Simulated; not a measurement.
The structure in question:

```
Nb N
1.0
     4.38900    0.00000    0.00000
     0.00000    4.38900    0.00000
     0.00000    0.00000    4.38900
Nb N
4 4
Direct
  0.50000 0.00000 0.00000
  0.50000 0.50000 0.50000
  0.00000 0.00000 0.50000
  0.00000 0.50000 0.00000
  0.00000 0.00000 0.00000
  0.00000 0.50000 0.50000
  0.50000 0.00000 0.50000
  0.50000 0.50000 0.00000
```

Question: What does this file describe?

Answer: The solid is NbN. The lattice is face-centred cubic and the space group Fm-3m (No. 225). This arrangement goes by the name rock salt (NaCl type). Cell content 4 Nb, 4 N; Z = 4. The polyhedra are NbN6 octahedra; they share corners and edges. Nb sits among six N in an octahedral arrangement at 2.19 Å. N is linked to six Nb in an octahedral arrangement at 2.19 Å. Not all metal-metal contacts are counted. The bonds build a three-dimensional framework.

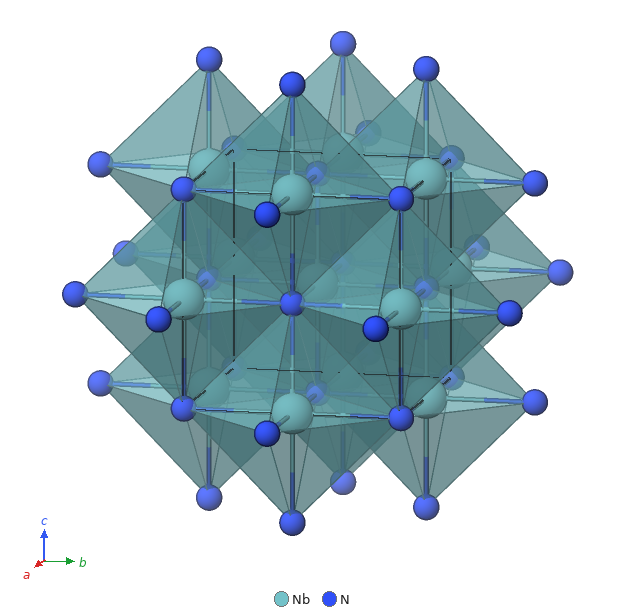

We look at a polyhedral model of the crystal slightly off an axis. The edges of the conventional unit cell are marked. Some neighbours outside the box are added. Colours: niobium teal, nitrogen blue.

The structure comes from a structure as deposited in the Crystallography Open Database. Earlier steps of the study may have refined or changed the cell and positions. An electronic-structure calculation with the program was run on it.

At this level of theory the cell isn't at rest (stretched, at -8 GPa), so its distances can differ from those at equilibrium, the more so the softer the solid.

Time and hardware: the LDA single point behind this (2 atoms in its input) took 4 s on one thread (processor not recorded). Launch command: `dft run input.yaml --threads 1 --pin off --max-ram 1228MiB --backend cpu --events-out ev --progress --plain --runs-dir out`. The program was a development build.
